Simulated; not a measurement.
**BGeO (doublet): PBE, r2SCAN, PBE0, B3LYP, wB97M-V over vertical spin and charge gaps and displaced geometries, cc-pVDZ**

How well do these functionals follow the top wave-function level for BGeO (doublet) over vertical spin and charge gaps and displaced geometries?

Method: cc-pVDZ, all electrons in the functionals; program: unnamed code, Gaussian basis.

Plan: PBE, r2SCAN, PBE0, B3LYP, wB97M-V, at charge 0, doublet; charge 0, quartet; charge 1, singlet; charge 1, triplet; displaced geometry v1; displaced geometry v2 (not every functional at every point).

26 further runs of the same task are left out: 6 for a known fault of the program, 9 that didn't finish, 11 set aside as unsound or not needed.

### Step 1. The system

The geometry is a PBE0/def2-TZVP stationary point (not a proven minimum). No spin-orbit coupling is included. The filled d shell of Ge may be among the frozen orbitals whatever the setting's name suggests; the logs give the count.

3 atoms, charge 0, spin multiplicity 2.

Atoms are counted from 1 here; the program's logs count them from 0.

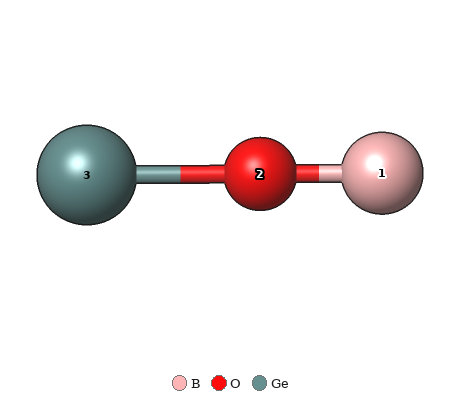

The geometry (boron pink, oxygen red, germanium teal); atoms are numbered from 1 in the order of the file.

No dispersion term is added; wB97M-V holds VV10 nonlocal correlation. B3LYP takes the VWN-RPA correlation.

The geometry shown and the zero of energy belong to the point charge 0, doublet. The yardstick, UCCSDT(Q), and other wave-function levels (R restricted, U unrestricted, valence and pair active spaces) come from earlier runs.

### Step 2. PBE, charge 0, doublet

Input file in.yaml:

```yaml
crystal:
  periodic: [false, false, false]
  atoms:
    - {symbol: B, position_ang: [0.000000, 0.000000, -1.463800]}
    - {symbol: O, position_ang: [0.000000, 0.000000, -0.181300]}
    - {symbol: Ge, position_ang: [0.000000, 0.000000, 1.645100]}
basis:
  gaussian: {orbitals: cc-pVDZ}
magnetization: {spin_polarized: true, initial_magnetization: 1}
hamiltonian: {xc: {name: PBE}}
output: {orbitals: {seedname: orbitals}}
```

The run is started by

```bash
$ dft run in.yaml --threads 1 --pin off --events-out ev --progress --plain --max-ram 2393MiB
```

Log, cut to the lines that bear on the results:

```text
Functional definition: PBE
  name "PBE"
  cite "Perdew, Burke & Ernzerhof, Phys. Rev. Lett. 77, 3865 (1996) doi:10.1103/PhysRevLett.77.3865"
  parent pbe
[...]
664 factors; their error is unknown
[...]
mean field -59227.33192044 eV, -2176.5643023488 hartree, gradient 2.1e-5 eV, S^2 0.752504; 12 other end points of the search recorded, 0 dependent functions left out
reference -59227.33195019 eV, -2176.5643034421 hartree; 23, 22 occupied and 32, 33 virtual orbitals, 664 factors
Total energy: -59227.33195019 eV, -2176.5643034421 hartree
```

Run time: 8.5 s. Hardware: 1 thread of Arm Neoverse V2, shared host.

From the report: ⟨S²⟩ of the determinant 0.753 (pure doublet: 0.75).

### Step 3. PBE, charge 0, quartet

in.yaml: that of step 2 with these lines changed.

```diff
@@ -8,3 +8,3 @@
   gaussian: {orbitals: cc-pVDZ}
-magnetization: {spin_polarized: true, initial_magnetization: 1}
+magnetization: {spin_polarized: true, initial_magnetization: 3}
 hamiltonian: {xc: {name: PBE}}
```

Launched as before.

Log, cut to the lines that bear on the results:

```text
Functional definition: PBE
  name "PBE"
  cite "Perdew, Burke & Ernzerhof, Phys. Rev. Lett. 77, 3865 (1996) doi:10.1103/PhysRevLett.77.3865"
  parent pbe
[...]
664 factors; their error is unknown
[...]
mean field -59225.74086893 eV, -2176.5058322842 hartree, gradient 3.2e-5 eV, S^2 3.768969; 4 other end points of the search recorded, 0 dependent functions left out
reference -59225.74090270 eV, -2176.5058335253 hartree; 24, 21 occupied and 31, 34 virtual orbitals, 664 factors
Total energy: -59225.74090270 eV, -2176.5058335253 hartree
```

Run time: 3.3 s. Hardware: 1 thread of Arm Neoverse V2, shared host.

From the report: ⟨S²⟩ of the determinant 3.769 (pure quartet: 3.75).

From charge 0, doublet: +36.7 kcal/mol.

### Step 4. PBE, charge 1, singlet

in.yaml: that of step 3 with these lines changed.

```diff
@@ -8,3 +8,3 @@
   gaussian: {orbitals: cc-pVDZ}
-magnetization: {spin_polarized: true, initial_magnetization: 3}
+total_charge: 1
 hamiltonian: {xc: {name: PBE}}
```

Same command.

Log, cut to the lines that bear on the results:

```text
Functional definition: PBE
  name "PBE"
  cite "Perdew, Burke & Ernzerhof, Phys. Rev. Lett. 77, 3865 (1996) doi:10.1103/PhysRevLett.77.3865"
  parent pbe
[...]
664 factors; their error is unknown
[...]
mean field -59219.49466002 eV, -2176.2762883404 hartree, gradient 5.9e-6 eV, S^2 0.000000; 7 other end points of the search recorded, 0 dependent functions left out
reference -59219.49469058 eV, -2176.2762894635 hartree; 22, 22 occupied and 33, 33 virtual orbitals, 664 factors
Total energy: -59219.49469058 eV, -2176.2762894635 hartree
```

Wall time 3.4 s (1 thread of Arm Neoverse V2, shared host).

From charge 0, doublet: +180.7 kcal/mol.

### Step 5. PBE, charge 1, triplet

in.yaml: that of step 4 with these lines changed.

```diff
@@ -9,2 +9,3 @@
 total_charge: 1
+magnetization: {spin_polarized: true, initial_magnetization: 2}
 hamiltonian: {xc: {name: PBE}}
```

The command is unchanged.

Log, cut to the lines that bear on the results:

```text
Functional definition: PBE
  name "PBE"
  cite "Perdew, Burke & Ernzerhof, Phys. Rev. Lett. 77, 3865 (1996) doi:10.1103/PhysRevLett.77.3865"
  parent pbe
[...]
664 factors; their error is unknown
[...]
mean field -59218.92297142 eV, -2176.2552791720 hartree, gradient 3.5e-5 eV, S^2 2.012323; 2 other end points of the search recorded, 0 dependent functions left out
reference -59218.92300551 eV, -2176.2552804246 hartree; 23, 21 occupied and 32, 34 virtual orbitals, 664 factors
Total energy: -59218.92300551 eV, -2176.2552804246 hartree
```

Wall time 2.5 s (1 thread of Arm Neoverse V2, shared host).

From the report: ⟨S²⟩ of the determinant 2.012 (pure triplet: 2.00).

From charge 0, doublet: +193.9 kcal/mol.

### Step 6. PBE, displaced geometry v1

Input file in.yaml:

```yaml
crystal:
  periodic: [false, false, false]
  atoms:
    - {symbol: B, position_ang: [-0.015433, -0.009008, -1.442160]}
    - {symbol: O, position_ang: [-0.016266, -0.025151, -0.170813]}
    - {symbol: Ge, position_ang: [0.031698, 0.034159, 1.612973]}
basis:
  gaussian: {orbitals: cc-pVDZ}
magnetization: {spin_polarized: true, initial_magnetization: 1}
hamiltonian: {xc: {name: PBE}}
output: {orbitals: {seedname: orbitals}}
```

Same command.

Log, cut to the lines that bear on the results:

```text
Functional definition: PBE
  name "PBE"
  cite "Perdew, Burke & Ernzerhof, Phys. Rev. Lett. 77, 3865 (1996) doi:10.1103/PhysRevLett.77.3865"
  parent pbe
[...]
664 factors; their error is unknown
[...]
mean field -59227.25232589 eV, -2176.5613773028 hartree, gradient 1.5e-6 eV, S^2 0.752486; 9 other end points of the search recorded, 0 dependent functions left out
reference -59227.25235546 eV, -2176.5613783897 hartree; 23, 22 occupied and 32, 33 virtual orbitals, 664 factors
Total energy: -59227.25235546 eV, -2176.5613783897 hartree
```

Run time: 24 s. Hardware: 1 thread of Arm Neoverse V2, shared host.

From the report: ⟨S²⟩ of the determinant 0.752 (pure doublet: 0.75).

From charge 0, doublet: +1.8 kcal/mol.

### Step 7. PBE, displaced geometry v2

Input file in.yaml:

```yaml
crystal:
  periodic: [false, false, false]
  atoms:
    - {symbol: B, position_ang: [0.084376, 0.005225, -1.468802]}
    - {symbol: O, position_ang: [-0.080498, 0.013599, -0.174709]}
    - {symbol: Ge, position_ang: [-0.003878, -0.018825, 1.643511]}
basis:
  gaussian: {orbitals: cc-pVDZ}
magnetization: {spin_polarized: true, initial_magnetization: 1}
hamiltonian: {xc: {name: PBE}}
output: {orbitals: {seedname: orbitals}}
```

Same command.

Log, cut to the lines that bear on the results:

```text
Functional definition: PBE
  name "PBE"
  cite "Perdew, Burke & Ernzerhof, Phys. Rev. Lett. 77, 3865 (1996) doi:10.1103/PhysRevLett.77.3865"
  parent pbe
[...]
664 factors; their error is unknown
[...]
mean field -59227.34321669 eV, -2176.5647174781 hartree, gradient 4.7e-6 eV, S^2 0.752693; 9 other end points of the search recorded, 0 dependent functions left out
reference -59227.34324609 eV, -2176.5647185586 hartree; 23, 22 occupied and 32, 33 virtual orbitals, 664 factors
Total energy: -59227.34324609 eV, -2176.5647185586 hartree
```

Run time: 14 s. Hardware: 1 thread of Arm Neoverse V2, shared host.

From the report: ⟨S²⟩ of the determinant 0.753 (pure doublet: 0.75).

From charge 0, doublet: -0.3 kcal/mol.

### Step 8. r2SCAN, charge 0, doublet

Input file in.yaml:

```yaml
crystal:
  periodic: [false, false, false]
  atoms:
    - {symbol: B, position_ang: [0.000000, 0.000000, -1.463800]}
    - {symbol: O, position_ang: [0.000000, 0.000000, -0.181300]}
    - {symbol: Ge, position_ang: [0.000000, 0.000000, 1.645100]}
basis:
  gaussian: {orbitals: cc-pVDZ}
magnetization: {spin_polarized: true, initial_magnetization: 1}
hamiltonian: {xc: {name: r2SCAN}}
output: {forces: true}
```

Same command.

Log:

```text
Functional definition: r2SCAN
  name "r2SCAN"
  cite "Furness, Kaplan, Ning, Perdew & Sun, J. Phys. Chem. Lett. 11, 8208 (2020) doi:10.1021/acs.jpclett.0c02405"
  cite "Furness, Kaplan, Ning, Perdew & Sun, J. Phys. Chem. Lett. 11, 9248 (2020) doi:10.1021/acs.jpclett.0c03077"
  parent r2scan
  parameter k0 = 0.174
  parameter k1 = 0.065
  parameter a1 = 4.9479
  exchange = r2scan_x(k0 = k0, k1 = k1, a1 = a1)
  correlation = r2scan_c
664 factors; their error is unknown
mean field evaluation 1: about -59232.6574 eV, gradient 3.4e1 eV
mean field evaluation 2: about -59176.0540 eV, gradient 9.6e1 eV
mean field evaluation 4: about -59236.9371 eV, gradient 7.2e0 eV
mean field evaluation 8: about -59237.2052 eV, gradient 5.5e-2 eV
mean field evaluation 16: about -59237.2052 eV, gradient 5.2e-5 eV
mean field evaluation 32: about -59234.8593 eV, gradient 3.7e0 eV
mean field evaluation 64: about -59234.6860 eV, gradient 1.6e0 eV
mean field -59237.20522491 eV, -2176.9271395956 hartree, gradient 2.5e-5 eV, S^2 0.755776; 12 other end points of the search recorded, 0 dependent functions left out
the calculation of the forces begins
reference -59237.20523488 eV, -2176.9271399620 hartree; 23, 22 occupied and 32, 33 virtual orbitals, 664 factors
Total energy: -59237.20523488 eV, -2176.9271399620 hartree
Atom 0 at     0.000000     0.000000    -1.463800 Å, force    -0.000000    -0.000000    -1.019380 eV/Å
Atom 1 at     0.000000     0.000000    -0.181300 Å, force     0.000000     0.000000     0.485400 eV/Å
Atom 2 at     0.000000     0.000000     1.645100 Å, force    -0.000000    -0.000000     0.533980 eV/Å
Dipole moment:    -0.000000     0.000000     0.934701 e Å
```

Run time: 21 s. Hardware: 1 thread of Arm Neoverse V2, shared host.

From the report: ⟨S²⟩ of the determinant 0.756 (pure doublet: 0.75).

### Step 9. r2SCAN, charge 0, quartet

in.yaml: that of step 8 with these lines changed.

```diff
@@ -8,4 +8,3 @@
   gaussian: {orbitals: cc-pVDZ}
-magnetization: {spin_polarized: true, initial_magnetization: 1}
+magnetization: {spin_polarized: true, initial_magnetization: 3}
 hamiltonian: {xc: {name: r2SCAN}}
-output: {forces: true}
```

Same command.

Log, cut to the lines that bear on the results:

```text
Functional definition: r2SCAN
  name "r2SCAN"
  cite "Furness, Kaplan, Ning, Perdew & Sun, J. Phys. Chem. Lett. 11, 8208 (2020) doi:10.1021/acs.jpclett.0c02405"
  cite "Furness, Kaplan, Ning, Perdew & Sun, J. Phys. Chem. Lett. 11, 9248 (2020) doi:10.1021/acs.jpclett.0c03077"
  parent r2scan
[...]
664 factors; their error is unknown
[...]
mean field -59235.76442266 eV, -2176.8741910895 hartree, gradient 2.7e-5 eV, S^2 3.787769; 4 other end points of the search recorded, 0 dependent functions left out
reference -59235.76443345 eV, -2176.8741914860 hartree; 24, 21 occupied and 31, 34 virtual orbitals, 664 factors
Total energy: -59235.76443345 eV, -2176.8741914860 hartree
```

It took 9 s on 1 thread of Arm Neoverse V2, shared host.

From the report: ⟨S²⟩ of the determinant 3.788 (pure quartet: 3.75).

From charge 0, doublet: +33.2 kcal/mol.

### Step 10. r2SCAN, charge 1, singlet

in.yaml: that of step 9 with these lines changed.

```diff
@@ -8,3 +8,4 @@
   gaussian: {orbitals: cc-pVDZ}
-magnetization: {spin_polarized: true, initial_magnetization: 3}
+total_charge: 1
 hamiltonian: {xc: {name: r2SCAN}}
+output: {forces: true}
```

Same command.

Log, cut to the lines that bear on the results:

```text
Functional definition: r2SCAN
  name "r2SCAN"
  cite "Furness, Kaplan, Ning, Perdew & Sun, J. Phys. Chem. Lett. 11, 8208 (2020) doi:10.1021/acs.jpclett.0c02405"
  cite "Furness, Kaplan, Ning, Perdew & Sun, J. Phys. Chem. Lett. 11, 9248 (2020) doi:10.1021/acs.jpclett.0c03077"
  parent r2scan
[...]
664 factors; their error is unknown
[...]
WARN: the results are in doubt because the forces break the atoms' symmetry
Total energy: -59229.11593071 eV, -2176.6298635169 hartree
Atom 0 at     0.000000     0.000000    -1.463800 Å, force    -0.156528    -0.003604    -2.912919 eV/Å
Atom 1 at     0.000000     0.000000    -0.181300 Å, force     0.266446     0.006135     3.998317 eV/Å
Atom 2 at     0.000000     0.000000     1.645100 Å, force    -0.109918    -0.002531    -1.085398 eV/Å
Dipole moment:     0.046111     0.001062     0.800130 e Å
In doubt: the forces break the atoms' symmetry
```

It took 9 s on 1 thread of Arm Neoverse V2, shared host.

The program marks this result as in doubt; its last lines say why.

From charge 0, doublet: +186.5 kcal/mol.

### Step 11. r2SCAN, charge 1, triplet

in.yaml: that of step 10 with these lines changed.

```diff
@@ -9,3 +9,3 @@
 total_charge: 1
+magnetization: {spin_polarized: true, initial_magnetization: 2}
 hamiltonian: {xc: {name: r2SCAN}}
-output: {forces: true}
```

The command is unchanged.

Log, cut to the lines that bear on the results:

```text
Functional definition: r2SCAN
  name "r2SCAN"
  cite "Furness, Kaplan, Ning, Perdew & Sun, J. Phys. Chem. Lett. 11, 8208 (2020) doi:10.1021/acs.jpclett.0c02405"
  cite "Furness, Kaplan, Ning, Perdew & Sun, J. Phys. Chem. Lett. 11, 9248 (2020) doi:10.1021/acs.jpclett.0c03077"
  parent r2scan
[...]
664 factors; their error is unknown
[...]
mean field -59228.85669378 eV, -2176.6203367353 hartree, gradient 6.8e-5 eV, S^2 2.022377; 3 other end points of the search recorded, 0 dependent functions left out
reference -59228.85670552 eV, -2176.6203371669 hartree; 23, 21 occupied and 32, 34 virtual orbitals, 664 factors
Total energy: -59228.85670552 eV, -2176.6203371669 hartree
```

It took 4.6 s on 1 thread of Arm Neoverse V2, shared host.

From the report: ⟨S²⟩ of the determinant 2.022 (pure triplet: 2.00).

From charge 0, doublet: +192.5 kcal/mol.

### Step 12. r2SCAN, displaced geometry v1

Input file in.yaml:

```yaml
crystal:
  periodic: [false, false, false]
  atoms:
    - {symbol: B, position_ang: [-0.015433, -0.009008, -1.442160]}
    - {symbol: O, position_ang: [-0.016266, -0.025151, -0.170813]}
    - {symbol: Ge, position_ang: [0.031698, 0.034159, 1.612973]}
basis:
  gaussian: {orbitals: cc-pVDZ}
magnetization: {spin_polarized: true, initial_magnetization: 1}
hamiltonian: {xc: {name: r2SCAN}}
```

The command is unchanged.

Log, cut to the lines that bear on the results:

```text
Functional definition: r2SCAN
  name "r2SCAN"
  cite "Furness, Kaplan, Ning, Perdew & Sun, J. Phys. Chem. Lett. 11, 8208 (2020) doi:10.1021/acs.jpclett.0c02405"
  cite "Furness, Kaplan, Ning, Perdew & Sun, J. Phys. Chem. Lett. 11, 9248 (2020) doi:10.1021/acs.jpclett.0c03077"
  parent r2scan
[...]
664 factors; their error is unknown
[...]
mean field -59237.14902510 eV, -2176.9250742906 hartree, gradient 1.1e-6 eV, S^2 0.755758; 15 other end points of the search recorded, 0 dependent functions left out
reference -59237.14903502 eV, -2176.9250746553 hartree; 23, 22 occupied and 32, 33 virtual orbitals, 664 factors
Total energy: -59237.14903502 eV, -2176.9250746553 hartree
```

Run time: 1.8 min. Hardware: 1 thread of Arm Neoverse V2, shared host.

From the report: ⟨S²⟩ of the determinant 0.756 (pure doublet: 0.75).

From charge 0, doublet: +1.3 kcal/mol.

[end of part 1 of 3]
